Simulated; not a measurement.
# CsEuCl3: parallel and opposed starts, part 2 of 2

A self-consistent run ends on one state, which hangs on the start. Several orders of CsEuCl3 are therefore started and their energies compared.

Plane-wave spin-polarised DFT; first run at LDA with U = 6 eV on Eu f; each input names its own settings.

So far. Step 2 (Order 1, typed as ferro +): The run ends ferromagnetic, with moments up to 6.78 μB. Step 3 (Start 2: antiferro q=(1/2,1/2,0) +−): The run ends antiferromagnetic, with moments up to 6.78 μB.

### Step 4. Start 3: antiferro q=(0,0,1/2) +− (continued)

Level of this step: LDA with U = 6 eV on Eu f; plane-wave spin-polarised DFT, collinear, default PAW files, self-consistent single point.

Site moment by atom:

```csv
atom,site moment (μB)
Cs1,0.00
Cs2,0.00
Eu3,6.78
Eu4,-6.78
Cl5,0.00
Cl6,0.00
Cl7,-0.01
Cl8,0.01
Cl9,-0.01
Cl10,0.01
```

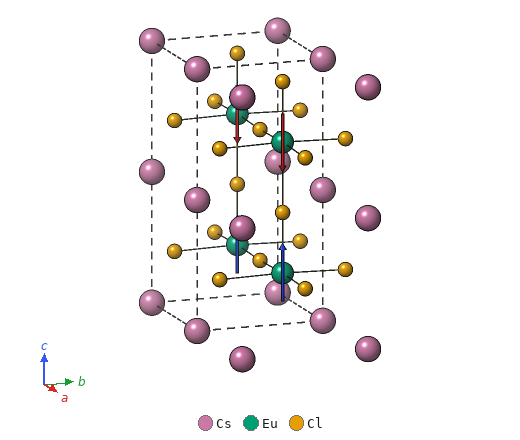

Site moment as arrows, the longest 6.78 μB. Up and down stand for the sign. Arrows give size and sign along the axis of quantisation, drawn up and down the page. The two directions have two colours. 2×1×1 cells are drawn. Some periodic images of atoms are drawn too.

The run ends antiferromagnetic, with moments up to 6.78 μB.

### Step 5. Order 4, typed as antiferro q=(0,1/2,1/2) +−

This order needs a doubled cell of 10 atoms.

This run holds the same structure in another cell (b 5.588 → 11.176 Å, c 11.238 → 7.925 Å, α 90.0 → 45.2°).

Input file input.yaml:

```yaml
crystal:
  lattice:
    - [5.588, 0.0, 0.0]
    - [0.0, 11.176, 0.0]
    - [0.0, 5.588, 5.619]
  atoms:
    - { symbol: Cs, position: [0.0, 0.0, 0.0] }
    - { symbol: Cs, position: [0.0, 0.5, 0.0] }
    - { symbol: Eu, position: [0.5, 0.994, 0.512], spin: 7.0 }
    - { symbol: Eu, position: [0.5, 0.494, 0.512], spin: -7.0 }
    - { symbol: Cl, position: [0.5, 0.763, 0.974] }
    - { symbol: Cl, position: [0.5, 0.263, 0.974] }
    - { symbol: Cl, position: [0.0, 0.0, 0.5] }
    - { symbol: Cl, position: [0.0, 0.5, 0.5] }
    - { symbol: Cl, position: [0.5, 0.75, 0.5] }
    - { symbol: Cl, position: [0.5, 0.25, 0.5] }
magnetization:
  spin_polarized: true
kpoints:
  mp_grid: { grid: [6, 3, 6] }
hamiltonian:
  xc: lda
  hubbard:
    sites: [{ species: Eu, l: f, u_eff: 6.0 }]
    projectors: ortho-atomic
scf:
  occupations: { method: fermi_dirac, width: 0.05 }
  lower_state_search: "off"
checkpoint:
  write: ground.run
  compress: false
  write_wavefunctions: false
  write_every: 100000
```

On the command line:

```
dft run input.yaml --threads 4 --pin off --max-ram 8192MiB --backend cpu --events-out ev --progress --plain --runs-dir out
```

Numbers of over 12 decimals in the logs are rounded to 6 here.

Output:

```text
[...]
Crystal: 10 atoms, lattice volume = 350.915 Å³
Basis set: ecut = 420 eV, 6835 PW (Γ)
Bands: 65, of which v1, the nominal top of the filled ones, is band 47 counted from 1 (46 counted from 0)
Symmetry: 4 space group operations
[...]
k-points: 32 of 108 (time reversal used)
[...]
Starting moments: Σ|m| = 14 μB on 2 of 10 sites
[...]
Free energy (F): -34426.990229 eV
[...]
Internal energy: -34426.990229 eV  (E = F + TS)
E sigma→0 (E₀):  -34426.990229 eV
Fermi energy:    5.399740 eV
[...]
Occupation matrices written to <dir>
[key lines of the parts left out:]
SCF converged after 14 iterations
Magnetization: 0.0000 μB (47.0000 up, 47.0000 down)
```

Elapsed: 61 s, on 4 threads of Arm Neoverse V2, shared host; peak memory 1.7 GiB.

The run ends antiferromagnetic, with moments up to 6.78 μB.

### Step 6. Run 5 (antiferro q=(0,1/2,0) +−)

The cell is doubled to 10 atoms to hold this order.

This run holds the same structure in another cell (c 7.925 → 5.619 Å, α 45.2 → 90.0°).

input.yaml, the sections that differ from step 5:

```yaml
crystal:
  lattice:
    - [5.588, 0.0, 0.0]
    - [0.0, 11.176, 0.0]
    - [0.0, 0.0, 5.619]
  atoms:
    - { symbol: Cs, position: [0.0, 0.0, 0.0] }
    - { symbol: Cs, position: [0.0, 0.5, 0.0] }
    - { symbol: Eu, position: [0.5, 0.25, 0.512], spin: 7.0 }
    - { symbol: Eu, position: [0.5, 0.75, 0.512], spin: -7.0 }
    - { symbol: Cl, position: [0.5, 0.25, 0.974] }
    - { symbol: Cl, position: [0.5, 0.75, 0.974] }
    - { symbol: Cl, position: [0.0, 0.25, 0.5] }
    - { symbol: Cl, position: [0.0, 0.75, 0.5] }
    - { symbol: Cl, position: [0.5, 0.0, 0.5] }
    - { symbol: Cl, position: [0.5, 0.5, 0.5] }
# magnetization, kpoints, hamiltonian, scf, checkpoint: as in step 5
```

Output:

```text
[...]
Crystal: 10 atoms, lattice volume = 350.915 Å³
Basis set: ecut = 420 eV, 6845 PW (Γ)
Bands: 65, of which v1, the nominal top of the filled ones, is band 47 counted from 1 (46 counted from 0)
Symmetry: 4 space group operations
[...]
k-points: 32 of 108 (time reversal used)
[...]
Starting moments: Σ|m| = 14 μB on 2 of 10 sites
[...]
Free energy (F): -34426.990372 eV
[...]
Internal energy: -34426.990372 eV  (E = F + TS)
E sigma→0 (E₀):  -34426.990372 eV
Fermi energy:    5.409765 eV
[...]
Occupation matrices written to <dir>
[key lines of the parts left out:]
SCF converged after 12 iterations
Magnetization: 0.0000 μB (47.0000 up, 47.0000 down)
```

Run time: 42 s. Hardware: 4 threads; peak memory 1.6 GiB; 2.5 min of CPU time.

The run ends antiferromagnetic, with moments up to 6.78 μB.

### Step 7. The states side by side

Lowest of the starts tried; no proof of the ground state. Ranking, by row:

```csv
typed order,final state,order kept,energy over the lowest (meV an atom),energy (meV a magnetic atom),largest moment (μB),net moment (μB a cell),atoms
ferro +,ferromagnetic,yes,0,0,6.777,7,5
"antiferro q=(0,1/2,0) +-",antiferromagnetic,yes,0.016,0.079,6.778,0,10
"antiferro q=(0,0,1/2) +-",antiferromagnetic,yes,0.021,0.103,6.778,0,10
"antiferro q=(1/2,1/2,0) +-",antiferromagnetic,yes,0.025,0.127,6.779,0,10
"antiferro q=(0,1/2,1/2) +-",antiferromagnetic,yes,0.03,0.15,6.779,0,10
```

### Step 8. Summary of results

```
lowest state found                : ferromagnetic (typed ferro +)
largest site moment in that state : 6.78 μB
net moment a cell in that state   : 7 μB
next state                        : antiferromagnetic, 0.0790 meV a magnetic atom higher
```

**Reading.** Of the runs that finished, the ferromagnetic state from the start «ferro +» lies lowest, with moments up to 6.78 μB, 0.079 meV a magnetic atom below the next, an antiferromagnetic state. The two lowest states lie so close that the mesh, the functional or spin–orbit coupling could swap them. The moments on Eu change by no more than 1 % between the orders, so they keep their size.

What this leaves open: Only 5 distinct collinear end states were compared; further patterns, canted and longer-period orders are not in the ranking. The cell is a database entry; whether it is the phase that this substance takes at low temperature was not checked, so the results belong to this structure alone. The program's own search for lower states was off in the run that this rests on. The 4f shell is half filled, so it carries no orbital moment to first order.

[Logs and program files are shortened in this print: banners, set-up blocks, solver, clock and traceback lines can be left out without a mark of their own.]

[Logs are printed without paths, hosts, clocks, repeated set-up lines and the standing remarks that a program may print on its own settings, such as how far it seeks lower states.]

[Hosts, paths, dates, database ids (printed as entryN), source tags and the programs' standing remarks are cut or masked in the printed files.]

[Where a cell is said to come from a database of computed structures, the database is the Materials Project.]
